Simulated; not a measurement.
Geometry relaxation, with input and output: B8N7O (charge +1) (part 1 of 2)

B8N7O (defect cell, 16 atoms in the cell, total charge +1), computed with DFT PBE+D3(BJ), scalar-relativistic, plane waves, PAW, no spin polarisation.

The structure derives from an entry of the Crystallography Open Database. Figures and captions count atoms from 1; the log counts them from 0 in places.

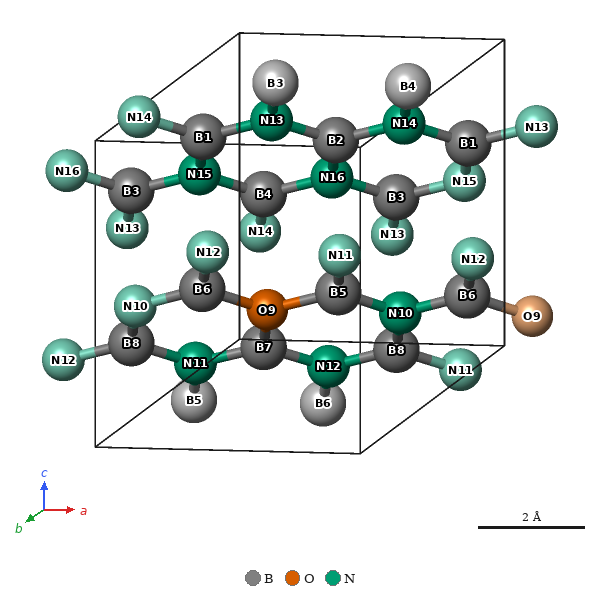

Fig. 1: The input geometry (ball-and-stick view of the cell of the calculation, seen at an oblique angle; neighbours outside the cell are drawn fainter; atoms are numbered from 1 in the order of the input). Near neighbours in the crystal (not all of them lie inside the picture): B has 3 N at 1.44 to 1.45 Å; B has 2 N at 1.42 to 1.44 Å and 1 O at 1.46 to 1.52 Å; O has 3 B at 1.46 to 1.52 Å; N has 3 B at 1.42 to 1.45 Å.

Input file:
```yaml
crystal:
  lattice:
    - [2.5064254185, -4.3412561702, 0.0]
    - [-5.012850837, 0.0, 0.0]
    - [0.0, 0.0, -6.6141239313]
  atoms:
    - { symbol: B, position: [0.0049212442, 0.2596450785, 0.7527722888] }
    - { symbol: B, position: [0.5053612518, 0.2596595926, 0.7526863767] }
    - { symbol: B, position: [0.0052058406, 0.7597720445, 0.7527202754] }
    - { symbol: B, position: [0.5053311733, 0.7600209339, 0.7525362167] }
    - { symbol: B, position: [0.4990283773, 0.2319861505, 0.2461485109] }
    - { symbol: B, position: [0.9875330631, 0.2348948372, 0.2468282289] }
    - { symbol: B, position: [0.499252263, 0.7494399477, 0.2494329341] }
    - { symbol: B, position: [0.9940592345, 0.7381668869, 0.2470342781] }
    - { symbol: O, position: [0.3232595703, 0.4000360639, 0.2443835401] }
    - { symbol: "N", position: [0.8278467242, 0.4057360739, 0.2474186745] }
    - { symbol: "N", position: [0.326008442, 0.9038582597, 0.2475644691] }
    - { symbol: "N", position: [0.8277885552, 0.9038821815, 0.247488631] }
    - { symbol: "N", position: [0.1720621175, 0.093438146, 0.7525626572] }
    - { symbol: "N", position: [0.6719420701, 0.0932314321, 0.7521617225] }
    - { symbol: "N", position: [0.1721239356, 0.5933060518, 0.7523303232] }
    - { symbol: "N", position: [0.671863177, 0.5933086621, 0.7523496556] }
  host:
    lattice:
      - [2.5064254185, 0.0, 0.0]
      - [-1.2532127092, 2.1706280851, 0.0]
      - [0.0, 0.0, 6.6141239313]
    atoms:
      - { symbol: B, position: [0.3333333333, 0.6666666667, 0.25] }
      - { symbol: B, position: [0.6666666667, 0.3333333333, 0.75] }
      - { symbol: "N", position: [0.3333333333, 0.6666666667, 0.75] }
      - { symbol: "N", position: [0.6666666667, 0.3333333333, 0.25] }
total_charge: 1
basis:
  ecutwfc: 420
  xc_grid: 2
kpoints:
  mp_grid: { grid: [3, 3, 2], shift: [0.0, 0.0, 0.5] }
hamiltonian:
  xc: pbe
  dispersion: d3bj
scf:
  occupations: { method: gaussian, width: 0.01 }
output:
  forces: true
  stress: false
  eigenvalues: true
  charged_corrections:
    defect_position: [0.16666667, 0.33333333, 0.25]
    epsilon: [[6.5653, 0.0, 0.0], [0.0, 6.5653, 0.0], [0.0, 0.0, 3.1722]]
  write_density: true
  write_potential: true
  elf: true
  volumetric_format: npy
relax:
  adjacent_minimum: "off"
  f_tol: 0.025
  max_steps: 45
```

Machine: 2 threads of Intel Xeon (Sapphire Rapids), 64 GiB of memory available, shared host.

Launched with:
```bash
dft run input.yaml --threads 2 --pin off --max-ram 5120MiB --backend cpu --events-out ev --progress --plain --runs-dir out
```

Log:
```
Engine: dft, x86_64-unknown-linux-gnu
Pseudopotentials: kind: paw
Pseudopotential: B, paw, valence charge 3, recommended cutoff 420 eV (normal), B.paw
Pseudopotential: O, paw, valence charge 6, recommended cutoff 420 eV (normal), O.paw
Pseudopotential: N, paw, valence charge 5, recommended cutoff 420 eV (normal), N.paw
Functional definition: PBE
  parameter kappa = 0.804
  parameter beta = 0.06672455060314922
  exchange = pbe_x(kappa = kappa, mu = beta*pi^2/3)
  correlation = pbe_c(beta = beta)
Crystal: 16 atoms, lattice volume = 143.937 Å³
Basis set: ecut = 420 eV, 2837 PW (Γ), exchange–correlation on 72×72×90 points (8 copies of the dense FFT grid, shifted against one another)
Bands: 48, of which v1, the nominal top of the filled ones, is band 32 counted from 1 (31 counted from 0)
Symmetry: 1 space group operations
Space group: P1 (ITA 1), of the structure as read, at distance tolerance 5.2e-5 Å
k-points: 9 of 18 (time reversal used)
Non-local potential: B, projectors of the file, l = 0: 2, l = 1: 2, l = 2: 1
Non-local potential: O, projectors of the file, l = 0: 2, l = 1: 2, l = 2: 1
Non-local potential: N, projectors of the file, l = 0: 2, l = 1: 2, l = 2: 1
PAW form: soft (Blöchl's): semilocal exchange-correlation on the pseudo side does not see the compensation charge
PAW one-centre angular grid: B, 110 points (default); XC on 64 Gauss nodes
PAW one-centre angular grid: O, 110 points (default); XC on 64 Gauss nodes
PAW one-centre angular grid: N, 110 points (default); XC on 64 Gauss nodes
Initial density: superposition of atomic densities (neutral atoms scaled as one to the charged cell's electrons: chi_scale 0, normalization atom), corrected by the library's trained network
Initial wavefunctions: pseudopotential atomic-orbital guess
Functional: x = pbe(κ = 0.804, μ = 0.2195149727645171), c = pbe(β = 0.06672455060314922)
SCF iter   1: F=—  HF=-4529.971075 eV  |F-HF|=—  |Δ(HF+E_count)|=         —  Δρ=2.20e-2  dr2=7.67e-1  ethr=1.77e-3  ⟨swp⟩=6.7  Hψ=2060  notcnv=0  defer=25
preconditioner: auto → Resta (q_TF=auto, 2.384 Å⁻¹)  ε∞=3.4  [insulator: Δε(μ)=3.256 eV  Ē_g=16.118 eV  σ=0.010 eV  W_gap=1.00  n_scr=22 (ndim 8)  ℏωp=24.8 eV  f_vac=0.001  D(μ)=0.00/eV (n_scr^D=0)  ε∞_Penn≈3.4]
SCF iter   2: F=—  HF=-4529.748838 eV  |F-HF|=—  |Δ(HF+E_count)|=   2.22e-1  Δρ=5.32e-3  dr2=9.21e-2  ethr=1.20e-3  ⟨swp⟩=2.2  Hψ=782  notcnv=0  defer=84
SCF iter   3: F=—  HF=-4529.725011 eV  |F-HF|=—  |Δ(HF+E_count)|=   2.38e-2  Δρ=2.72e-3  dr2=3.44e-2  ethr=1.44e-4  ⟨swp⟩=2.0  Hψ=408  notcnv=0  defer=84
SCF iter   4: F=—  HF=-4529.711677 eV  |F-HF|=—  |Δ(HF+E_count)|=   1.33e-2  Δρ=1.38e-3  dr2=2.81e-3  ethr=5.37e-5  ⟨swp⟩=3.8  Hψ=810  notcnv=0  defer=78
SCF iter   5: F=—  HF=-4529.711057 eV  |F-HF|=—  |Δ(HF+E_count)|=   6.20e-4  Δρ=5.63e-4  dr2=4.31e-4  ethr=4.38e-6  ⟨swp⟩=2.0  Hψ=708  notcnv=0  defer=78
SCF iter   6: F=—  HF=-4529.711038 eV  |F-HF|=—  |Δ(HF+E_count)|=   1.94e-5  Δρ=1.02e-4  dr2=2.51e-5  ethr=6.74e-7  ⟨swp⟩=2.0  Hψ=685  notcnv=0  defer=78
SCF iter   7: F=-4529.711040 eV  HF=-4529.711040 eV  |F-HF|=3.76e-7  |Δ(HF+E_count)|=   2.33e-6  Δρ=3.25e-5  dr2=1.36e-6  ethr=2.44e-8  ⟨swp⟩=23.4  Hψ=4220  notcnv=0
SCF 1 converged in 7 iterations: F = -4529.711040 eV  dr2 = 1.36e-6
  greatest PAW one-centre occupation: 0.853 electrons in one spin orbital (limit 2), on the O atom at site 8 (counted from 0), in its partial waves of l = 0
relax step   1: F+E_penalty+E_count = -4529.71103983 eV  Δ(F+E_penalty+E_count) = +0.000e0 eV  max|allowed force component| = 8.399e-1 eV/Å  Δτ_max = 0.0000 Å  (7 SCF iters, dr2 threshold 1.56e-5 eV, accepted)
Initial density: handed on by an earlier stage of this run
Initial wavefunctions: those handed on with the density
iter 1 solved again at ethr=2.75e-3 eV; its pass at ethr=3.10e-3 eV (dr2=1.76e0 eV) is discarded
SCF iter   1: F=—  HF=-4530.174237 eV  |F-HF|=—  |Δ(HF+E_count)|=         —  Δρ=3.22e-2  dr2=1.78e0  ethr=2.75e-3  ⟨swp⟩=1.0  Hψ=1791  notcnv=0  defer=55
preconditioner: auto → Resta (q_TF=auto, 2.384 Å⁻¹)  ε∞=3.4  [insulator: Δε(μ)=2.333 eV  Ē_g=15.915 eV  σ=0.010 eV  W_gap=1.00  n_scr=22 (ndim 8)  ℏωp=24.8 eV  f_vac=0.072  D(μ)=0.00/eV (n_scr^D=0)  ε∞_Penn≈3.4]
SCF iter   2: F=—  HF=-4529.740497 eV  |F-HF|=—  |Δ(HF+E_count)|=   4.34e-1  Δρ=1.45e-2  dr2=2.44e-1  ethr=2.75e-3  ⟨swp⟩=3.1  Hψ=595  notcnv=0  defer=55
SCF iter   3: F=—  HF=-4529.694957 eV  |F-HF|=—  |Δ(HF+E_count)|=   4.55e-2  Δρ=2.46e-3  dr2=6.69e-3  ethr=3.81e-4  ⟨swp⟩=3.0  Hψ=667  notcnv=0  defer=78
SCF iter   4: F=—  HF=-4529.696234 eV  |F-HF|=—  |Δ(HF+E_count)|=   1.28e-3  Δρ=1.08e-3  dr2=1.30e-3  ethr=1.05e-5  ⟨swp⟩=2.9  Hψ=761  notcnv=0  defer=78
SCF iter   5: F=—  HF=-4529.696004 eV  |F-HF|=—  |Δ(HF+E_count)|=   2.30e-4  Δρ=2.13e-4  dr2=5.10e-5  ethr=2.04e-6  ⟨swp⟩=2.0  Hψ=708  notcnv=0  defer=78
SCF iter   6: F=-4529.696073 eV  HF=-4529.696073 eV  |F-HF|=1.40e-7  |Δ(HF+E_count)|=   6.90e-5  Δρ=8.83e-5  dr2=9.64e-6  ethr=6.89e-8  ⟨swp⟩=21.7  Hψ=4486  notcnv=0
SCF 2 converged in 6 iterations: F = -4529.696073 eV  dr2 = 9.64e-6
relax step   2: F+E_penalty+E_count = -4529.69607331 eV  Δ(F+E_penalty+E_count) = +1.497e-2 eV  max|allowed force component| = 5.487e-1 eV/Å  Δτ_max = 0.1262 Å  (6 SCF iters, dr2 threshold 4.41e-5 eV, rejected (line search))
iter 1 solved again at ethr=2.05e-3 eV; its pass at ethr=3.10e-3 eV (dr2=1.31e0 eV) is discarded
SCF iter   1: F=—  HF=-4530.094789 eV  |F-HF|=—  |Δ(HF+E_count)|=         —  Δρ=2.71e-2  dr2=1.32e0  ethr=2.05e-3  ⟨swp⟩=1.0  Hψ=1759  notcnv=0  defer=45
preconditioner: auto → Resta (q_TF=auto, 2.384 Å⁻¹)  ε∞=3.4  [insulator: Δε(μ)=2.398 eV  Ē_g=15.894 eV  σ=0.010 eV  W_gap=1.00  n_scr=22 (ndim 8)  ℏωp=24.8 eV  f_vac=0.013  D(μ)=0.00/eV (n_scr^D=0)  ε∞_Penn≈3.4]
SCF iter   2: F=—  HF=-4529.768946 eV  |F-HF|=—  |Δ(HF+E_count)|=   3.26e-1  Δρ=1.20e-2  dr2=1.77e-1  ethr=2.05e-3  ⟨swp⟩=3.1  Hψ=587  notcnv=0  defer=45
SCF iter   3: F=—  HF=-4529.734833 eV  |F-HF|=—  |Δ(HF+E_count)|=   3.41e-2  Δρ=1.99e-3  dr2=4.58e-3  ethr=2.76e-4  ⟨swp⟩=3.0  Hψ=671  notcnv=0  defer=78
SCF iter   4: F=—  HF=-4529.735721 eV  |F-HF|=—  |Δ(HF+E_count)|=   8.88e-4  Δρ=6.50e-4  dr2=5.28e-4  ethr=7.16e-6  ⟨swp⟩=2.1  Hψ=607  notcnv=0  defer=78
SCF iter   5: F=—  HF=-4529.735677 eV  |F-HF|=—  |Δ(HF+E_count)|=   4.39e-5  Δρ=1.71e-4  dr2=3.25e-5  ethr=8.25e-7  ⟨swp⟩=2.0  Hψ=645  notcnv=0  defer=78
SCF iter   6: F=—  HF=-4529.735677 eV  |F-HF|=—  |Δ(HF+E_count)|=   5.69e-7  Δρ=5.57e-5  dr2=3.66e-6  ethr=5.08e-8  ⟨swp⟩=2.0  Hψ=648  notcnv=0  defer=78
SCF iter   7: F=—  HF=-4529.735682 eV  |F-HF|=—  |Δ(HF+E_count)|=   4.16e-6  Δρ=2.96e-5  dr2=8.93e-7  ethr=5.72e-9  ⟨swp⟩=2.0  Hψ=642  notcnv=0  defer=78
SCF iter   8: F=-4529.735682 eV  HF=-4529.735682 eV  |F-HF|=4.85e-8  |Δ(HF+E_count)|=   3.70e-8  Δρ=5.47e-6  dr2=2.68e-8  ethr=1.56e-10  ⟨swp⟩=18.4  Hψ=3503  notcnv=0
SCF 3 converged in 8 iterations: F = -4529.735682 eV  dr2 = 2.68e-8
relax step   3: F+E_penalty+E_count = -4529.73568161 eV  Δ(F+E_penalty+E_count) = -2.464e-2 eV  max|allowed force component| = 2.346e-2 eV/Å  Δτ_max = 0.0490 Å  (8 SCF iters, accepted)
```

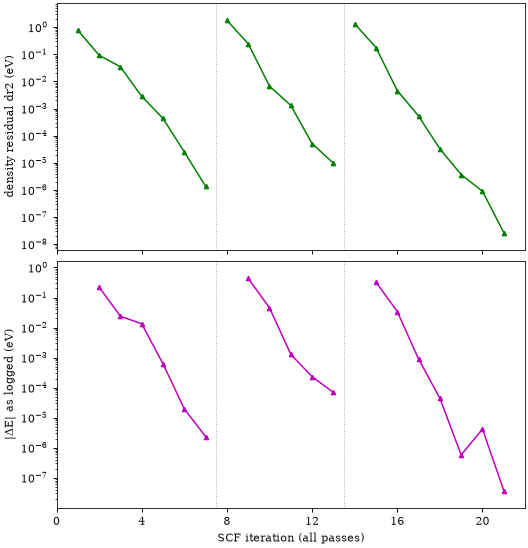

Fig. 2: Convergence of the self-consistent field: density residual dr2 and size of the energy change against the SCF iteration. The dotted lines part the SCF passes of the relaxation: geometry steps, rejected trials and re-solves on a re-selected basis. The passes take 7, 6 and 8 iterations.

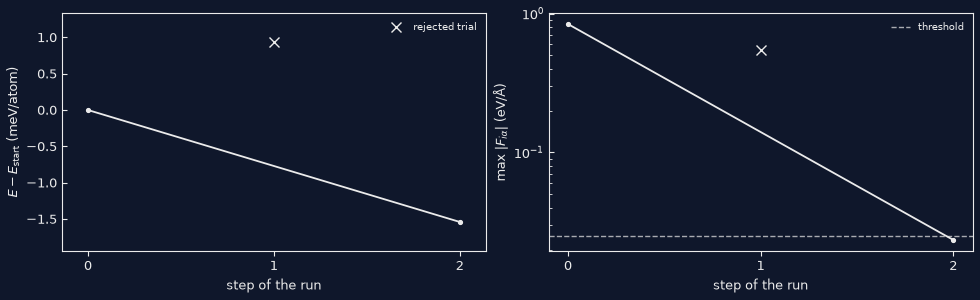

Fig. 3: Progress of the relaxation, step by step (the first geometry is step 0 here and step 1 in the log).

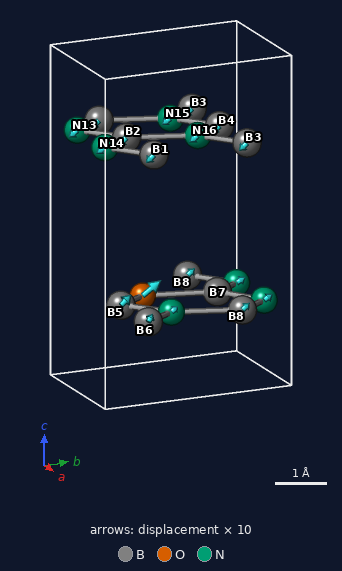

Fig. 4: The starting structure with the displacements as teal arrows, magnified 10 times (ball-and-stick view of the cell of the calculation, seen slightly off an axis). The largest move is that of O9, 0.049 Å. Largest moves by element: O 0.049 Å, B 0.031 Å, N 0.023 Å. The cell doesn't change. Among the contacts that change: B7–O9 1.517 → 1.485 Å, B6–O9 1.458 → 1.485 Å, B5–O9 1.493 → 1.485 Å, B7–N11 1.423 → 1.430 Å. Over 2 geometry steps the energy falls by 1.5 meV per atom. Largest force component: 0.84 eV/Å at the start, 0.023 eV/Å at the end. The line search rejected the trial step at point 1 (counted from 0) and went back. (Atoms are counted from 1 in the order of the input.)

```
SCF converged after 8 iterations
Free energy (F): -4529.735682 eV
Harris-Foulkes:  -4529.735682 eV  (|F-HF|=4.85e-8)
Internal energy: -4529.735682 eV  (E = F + TS)
E sigma→0 (E₀):  -4529.735682 eV
Fermi energy:    6.988205 eV
--- Per-component energies (eV) ---
  E_band       = -180.373835
  E_kinetic    = 1488.542487
  E_local      = -2916.397649  (includes V_loc(G=0)·N_el)
  E_nonlocal   = 462.049266
  E_hartree    = 950.550235
  E_xc         = -739.449607
  E_vxc        = -917.536033  (∫ρ·V_xc dr)
  E_paw        = -1684.165755  (= ΣΔE_a)
  E_vpaw       = -198.134995  (= ΣTr[D̂ρ^β])
  E_aug_tail   = 0.003218  (compensation charges beyond the density's cutoff)
  E_ewald      = -2088.648846
  E_disp       = -2.219031  (pairwise vdW)
  E_smearing   = -0.000000  (= −TS)
  E_closure    = 0.000000  (closes the sum)
  E_deformation_potential = 13.568564  (in the stress; not in F)
  Σ components = -4529.735682   (vs F -4529.735682, Δ=0.00e0)
```

Cost: the PBE+D3(BJ) relaxation behind this (16 atoms in its input) needed 10 s of wall time on 2 threads of Intel Xeon Platinum 8488C (Sapphire Rapids). The machine was shared, so the time is rough. The program was a development build.
